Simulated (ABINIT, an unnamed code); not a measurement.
# A GW chain in ABINIT: TiO2 (Anatase), part 3 of 3

Aim: the G0W0 gap of TiO2 (Anatase) on PBE, step by step.

ABINIT 10.8.3; PBE and many-body steps on it, plane waves. Known limits of the many-body steps: not at the basis limit.

So far. Step 3 (Bands along the symmetry lines): The gap is 2.141 eV, −0.045 eV from the run before at this level. Step 4 (Empty states on the mesh, 4×4×4 mesh, 249 bands): On this mesh the gap is 2.189 eV.

## (5) Screening, 4×4×4 mesh, 106 bands, screening to 141.5 eV

The RPA dielectric matrix is built and inverted for each q.

This step: RPA screening on PBE, plane waves, norm-conserving pseudopotentials.

Contents of run.abi:

```
acell 3*1.0 Angstrom
rprim 
  -1.892100000000 1.892100000000 4.757300000000
  1.892100000000 -1.892100000000 4.757300000000
  1.892100000000 1.892100000000 -4.757300000000
ntypat 2
znucl 22 8
natom 6
typat 1 1 2 2 2 2
xred 
  0.000000000000 0.000000000000 0.000000000000
  0.750000000000 0.250000000000 0.500000000000
  0.208100000000 0.208100000000 0.000000000000
  0.958100000000 0.458100000000 0.500000000000
  0.541900000000 0.041900000000 0.500000000000
  0.791900000000 0.791900000000 0.000000000000
pp_dirpath "pseudos"
pseudos "Ti.upf, O.upf"
ecut 38
ngkpt 4 4 4
nshiftk 1
shiftk 0 0 0
kptopt 1
chksymbreak 0
istwfk *1
occopt 1
irdwfk 1
optdriver 3
nband 106
ecuteps 5.2
inclvkb 2
awtr 1
symchi 1
indata_prefix "in"
outdata_prefix "out"
tmpdata_prefix "tmp"
```

Launch:

```sh
$ OMP_NUM_THREADS=1 mpirun -n 4 abinit run.abi > log
```

Numbers of over 12 decimals in the logs are rounded to 6 here.

The program printed:

```text
.Version 10.8.3 of ABINIT. v10.8.2 released Aug 2026.

 Symmetries : space group I4_1/a m d (#141); Bravais tI (body-center tetrag.)
[... echo of the input left out ...]
== DATASET  1 ==================================================================
-   mpi_nproc: 4, omp_nthreads: 1 (-1 if OMP is not activated)

--- !DatasetInfo
iteration_state: {dtset: 1, }
dimensions: {natom: 6, nkpt: 13, mband: 106, nsppol: 1, nspinor: 1, nspden: 1, mpw: 5174, }
cutoff_energies: {ecut:  38.0, pawecutdg:  -1.0, }
electrons: {nelect:   4.80000000E+01, charge:   0.00000000E+00, occopt:   1.00000000E+00, tsmear:   1.00000000E-02, }

 SCREENING: Calculation of the susceptibility and dielectric matrices

 Based on a program developped by R.W. Godby, V. Olevano, G. Onida, and L. Reining.
 Incorporated in ABINIT by V. Olevano, G.-M. Rignanese, and M. Torrent.
.Using double precision arithmetic ; gwpc =  8

[... cell and pseudopotentials left out ...]
--------------------------------------------------------------------------------

 ==== K-mesh for the wavefunctions ====
 Number of points in the irreducible wedge :    13
[... list of points left out ...]
 Together with 16 symmetry operations and time-reversal symmetry
 yields    64 points in the full Brillouin Zone.

 ==== Q-mesh for the screening function ====
 Number of points in the irreducible wedge :    13
[... list of points left out ...]
 Together with 16 symmetry operations and time-reversal symmetry
 yields    64 points in the full Brillouin Zone.

 setmesh: FFT mesh size selected  =    72x   72x   72
          total number of points  =       373248

 vcoul_init : cutoff-mode = AUXILIARY_FUNCTION
 q-points for optical limit:   1
     1)      0.000010    0.000020    0.000030

- screening: taking advantage of time-reversal symmetry
- Maximum band index for partially occupied states nbvw = 24
- Remaining bands to be divided among processors   nbcw = 82
- Number of bands treated by each node ~20

 Number of electrons calculated from density =   48.0000; Expected =   48.0000
 average of density, n =  0.104409
 r_s =    1.3174
 omega_plasma =   31.1690 [eV]

 calculating chi0 at frequencies [eV] :
  1    0.000000E+00    0.000000E+00
  2    0.000000E+00    3.116905E+01

--------------------------------------------------------------------------------
  q-point number  1        q = ( 0.000000, 0.000000, 0.000000) [r.l.u.]
--------------------------------------------------------------------------------
[... chi0 elements left out ...]
 For q-point:  0.000010 0.000020 0.000030
  dielectric constant =   6.6653
  dielectric constant without local fields =   7.0367

  Average fulfillment of the sum rule on Im[epsilon] for q-point    1 :     52.04  [%]
[... wings left out ...]
  q-point number  2        q = ( 0.250000, 0.000000, 0.000000) [r.l.u.]
--------------------------------------------------------------------------------
[... chi0 elements left out ...]
  Average fulfillment of the sum rule on Im[epsilon] for q-point    2 :     63.26  [%]

 [... 11 further q-points ...]
```

Numbers from this step:

```yaml
eps_infinity_with_local_fields_on_this_mesh_along_the_program_s_q_direction: 6.665
the_same_without_local_fields: 7.037
plasma_frequency: 31.17 eV
plane_waves_in_the_screening_matrix: 269
```

Local fields lower ε∞ by 5 %.

## (6) Self-energy, 4×4×4 mesh, 106 bands, screening to 141.5 eV

The self-energy is evaluated for the states that the input lists, and the levels follow from it, in one-shot runs by the linearised quasiparticle equation.

This step: G0W0 on PBE, plane waves, norm-conserving pseudopotentials.

run.abi: that of step 5 with these lines changed.

```diff
@@ -27,8 +27,19 @@
 irdwfk 1
-optdriver 3
+optdriver 4
 nband 106
+gwcalctyp 0
+ecutsigx 38
+symsigma 1
+nkptgw 3
+kptgw 
+  0.5000000000 0.5000000000 0.0000000000
+  0.0000000000 0.0000000000 0.0000000000
+  -0.2500000000 -0.2500000000 0.2500000000
+bdgw 
+  23 26
+  23 26
+  23 26
 ecuteps 5.2
-inclvkb 2
-awtr 1
-symchi 1
+irdscr 1
+ppmodel 1
 indata_prefix "in"
```

The program printed:

```text
.Version 10.8.3 of ABINIT. v10.8.2 released Aug 2026.

 Symmetries : space group I4_1/a m d (#141); Bravais tI (body-center tetrag.)
[... echo of the input left out ...]
== DATASET  1 ==================================================================
-   mpi_nproc: 4, omp_nthreads: 1 (-1 if OMP is not activated)

--- !DatasetInfo
iteration_state: {dtset: 1, }
dimensions: {natom: 6, nkpt: 13, mband: 106, nsppol: 1, nspinor: 1, nspden: 1, mpw: 5174, }
cutoff_energies: {ecut:  38.0, pawecutdg:  -1.0, }
electrons: {nelect:   4.80000000E+01, charge:   0.00000000E+00, occopt:   1.00000000E+00, tsmear:   1.00000000E-02, }

 SIGMA: Calculation of the GW corrections

 Based on a program developped by R.W. Godby, V. Olevano, G. Onida, and L. Reining.
 Incorporated in ABINIT by V. Olevano, G.-M. Rignanese, and M. Torrent.
.Using double precision arithmetic ; gwpc =  8

[... cell and pseudopotentials left out ...]
--------------------------------------------------------------------------------

 ==== K-mesh for the wavefunctions ====
 Number of points in the irreducible wedge :    13
[... list of points left out ...]
 Together with 16 symmetry operations and time-reversal symmetry
 yields    64 points in the full Brillouin Zone.

 ==== Q-mesh for screening function ====
 Number of points in the irreducible wedge :    13
[... list of points left out ...]
 Together with 16 symmetry operations and time-reversal symmetry
 yields    64 points in the full Brillouin Zone.

 vcoul_init : cutoff-mode = AUXILIARY_FUNCTION
 q-points for optical limit:   1
     1)      0.000010    0.000020    0.000030
 setmesh: FFT mesh size selected  =    72x   72x   72
          total number of points  =       373248

 Number of electrons calculated from density =   48.0000; Expected =   48.0000
 average of density, n =  0.104409
 r_s =    1.3174
 omega_plasma =   31.1690 [eV]

 === KS Band Gaps ===
  >>>> For spin  1
   Minimum direct gap =   2.4917 [eV], located at k-point      :  -0.2500 -0.2500  0.2500
   Fundamental gap    =   2.1887 [eV], Top of valence bands at :   0.5000  0.5000  0.0000
                                       Bottom of conduction at :   0.0000  0.0000  0.0000
 SIGMA fundamental parameters:
 PLASMON POLE MODEL  1
 number of plane-waves for SigmaX                 5117
 number of plane-waves for SigmaC and W            269
 number of plane-waves for wavefunctions          5117
 number of bands                                   106
 number of independent spin polarizations            1
 number of spinorial components                      1
 number of k-points in IBZ                          13
 number of q-points in IBZ                          13
 number of symmetry operations                      16
 number of k-points in BZ                           64
 number of q-points in BZ                           64
 number of frequencies for dSigma/dE                 9
 frequency step for dSigma/dE [eV]                0.25
 number of omega for Sigma on real axis              0
 max omega for Sigma on real axis  [eV]           0.00
 zcut for avoiding poles [eV]                     0.10

 EPSILON^-1 parameters (SCR file):
 dimension of the eps^-1 matrix on file            269
 dimension of the eps^-1 matrix used               269
 number of plane-waves for wavefunctions          5117
 number of bands                                   106
 number of q-points in IBZ                          13
 number of frequencies                               2
 number of real frequencies                          1
 number of imag frequencies                          1

 matrix elements of self-energy operator (all in [eV])

 Perturbative Calculation

--- !SelfEnergy_ee
iteration_state: {dtset: 1, }
kpoint     : [   0.500,    0.500,    0.000, ]
spin       : 1
KS_gap     :    3.429
QP_gap     :    5.195
Delta_QP_KS:    1.766
data: !SigmaeeData |
     Band     E0 <VxcDFT>   SigX SigC(E0)      Z dSigC/dE  Sig(E)    E-E0       E
       23   4.093 -20.082 -24.797   5.014   0.763  -0.311 -19.854   0.228   4.321
       24   4.093 -20.082 -24.797   5.014   0.763  -0.311 -19.854   0.228   4.321
       25   7.522 -21.007 -12.455  -5.961   0.770  -0.299 -19.013   1.994   9.516
       26   7.522 -21.007 -12.455  -5.961   0.770  -0.299 -19.013   1.994   9.516

--- !SelfEnergy_ee
iteration_state: {dtset: 1, }
kpoint     : [   0.000,    0.000,    0.000, ]
spin       : 1
KS_gap     :    2.617
QP_gap     :    4.220
Delta_QP_KS:    1.603
data: !SigmaeeData |
     Band     E0 <VxcDFT>   SigX SigC(E0)      Z dSigC/dE  Sig(E)    E-E0       E
       23   3.664 -19.550 -24.420   5.067   0.760  -0.315 -19.400   0.150   3.814
       24   3.664 -19.550 -24.420   5.067   0.760  -0.315 -19.400   0.150   3.814
       25   6.282 -19.340 -11.803  -5.305   0.786  -0.273 -17.587   1.753   8.035
       26   7.028 -20.506 -12.086  -5.903   0.775  -0.291 -18.556   1.949   8.977

--- !SelfEnergy_ee
iteration_state: {dtset: 1, }
kpoint     : [  -0.250,   -0.250,    0.250, ]
spin       : 1
KS_gap     :    2.492
QP_gap     :    4.058
Delta_QP_KS:    1.566
data: !SigmaeeData |
     Band     E0 <VxcDFT>   SigX SigC(E0)      Z dSigC/dE  Sig(E)    E-E0       E
       23   3.893 -20.281 -24.944   4.943   0.765  -0.307 -20.067   0.214   4.107
       24   3.893 -20.281 -24.944   4.943   0.765  -0.307 -20.067   0.214   4.107
       25   6.385 -19.488 -11.831  -5.387   0.784  -0.275 -17.708   1.780   8.164
       26   6.912 -20.310 -12.031  -5.809   0.777  -0.288 -18.391   1.919   8.830

== END DATASET(S) ==============================================================
================================================================================

 -outvars: echo values of variables after computation  --------
           etotal      0.0000000000E+00
            nband         106
             nkpt          13
          spgroup         141
 [... the other variables as echoed above ...]

 Calculation completed.
```

This step gave:

| Quantity | Value |
| --- | --- |
| G0W0 gap on the points computed | 3.714 eV |
| starting gap on the mesh | 2.189 eV |
| k of the valence top | 0.5, 0.5, 0 |
| k of the conduction bottom | 0, 0, 0 |
| Z at the valence top | 0.763 |
| Z at the conduction bottom | 0.786 |
| least direct G0W0 gap on the computed points | 4.057 eV |

The gap on the mesh goes from 2.19 eV to 3.71 eV, a correction of +1.53 eV.

Limits: finite bands, cutoff and mesh. v1 is the top filled band, c1 the lowest empty one. The levels before and after the correction (eV, zero at the valence-band top of each column):

```
           conduction bottom  valence top
Kohn-Sham               2.19         0.00
     G0W0               3.71         0.00
```

```
                       level  energy (eV)
Kohn-Sham  (0.5 0.5 0) v2-v1        0.000
Kohn-Sham  (0.5 0.5 0) c1-c2        3.429
Kohn-Sham            Γ v2-v1       -0.429
Kohn-Sham               Γ c1        2.189
Kohn-Sham               Γ c2        2.935
     G0W0  (0.5 0.5 0) v2-v1        0.000
     G0W0  (0.5 0.5 0) c1-c2        5.195
     G0W0            Γ v2-v1       -0.507
     G0W0               Γ c1        3.714
     G0W0               Γ c2        4.656
```

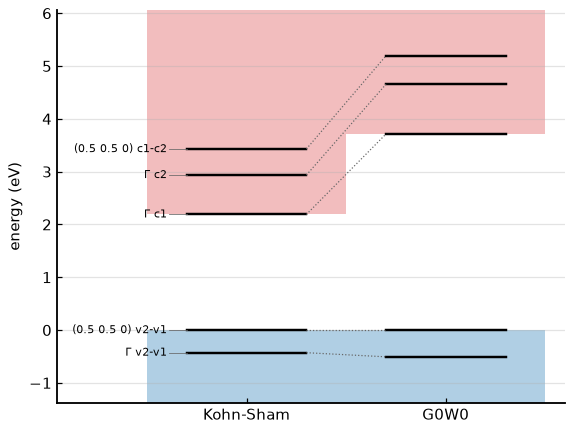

Levels before and after the correction. Shaded: valence and conduction bands.

## (8) Outcome

- PBE gap: 2.14 eV, indirect
- G0W0 gap on the mesh: 3.71 eV
- G0W0 gap over the zone (rigid shift): 3.67 eV
- GW settings: 4×4×4 mesh, 106 bands, screening to 141.5 eV, Godby-Needs plasmon pole
- known limits: not at the basis limit

What this shows: G0W0 moves the gap on the mesh from 2.19 eV to 3.71 eV (+1.53 eV), with Z of 0.76 and 0.79 at the edges. The mesh misses the band edges by 0.05 eV in all; a rigid shift gives 3.67 eV for the zone. Local fields lower the RPA ε∞ on this mesh from 7.04 to 6.67. Only 3 of the mesh's irreducible points were corrected, so a valley elsewhere could overtake. The dearest step here is «screening». Against experiment, by G0W0@PBE: the direct gap of 4.06 eV lies +0.19 eV from the measured 3.87 eV (direct, 2023); the gap of 3.67 eV lies +0.52 eV from the measured 3.15 eV (indirect, 300 K, 2016); the gap of 3.67 eV lies +0.47 eV from the measured 3.2 eV (optical, 2023); the gap of 3.67 eV lies +0.50 eV from the measured 3.17 eV (kind not stated, 2020); the direct gap of 4.06 eV lies +0.08 eV from the measured 3.98 eV (electronic, quoted 2020). An exciton line or allowed optical edge lies below the quasiparticle gap by the binding energy; a forbidden edge can push the onset above it. The calculation has static nuclei and no excitons; a measured gap holds zero-point and thermal motion, which mostly lowers it. Bands and cutoff are finite, so the gap is not at the basis limit. The miss can reach some tenths of an eV and take either sign; the mesh is an error of its own. In the G0W0 run levels were corrected at 3 k points alone, so a gap called «on the mesh» is the least over those, and an edge elsewhere would be missed.

[Paths, hosts, dates, memory and timing lines, banners, echoed tables and standing remarks are left out of the program output.]

[Logs are printed without paths, hosts, clocks, repeated set-up lines and the standing remarks that a program may print on its own settings, such as how far it seeks lower states.]

[Runs of the session that timed out or met a known fault of the program may be left out.]

[Hosts, paths, dates, database ids (printed as entryN), source tags and the programs' standing remarks are cut or masked in the printed files.]

[G0W0 gaps are taken among the corrected bands and points alone; a level outside them can change the order at an edge.]

[Where the unnamed code stands beside ABINIT at settings called matched, ABINIT's density can come from a denser mesh and the files from another edition; pairs whose starting gaps differed by over 0.03 eV were left out, so agreement reads better than it is.]
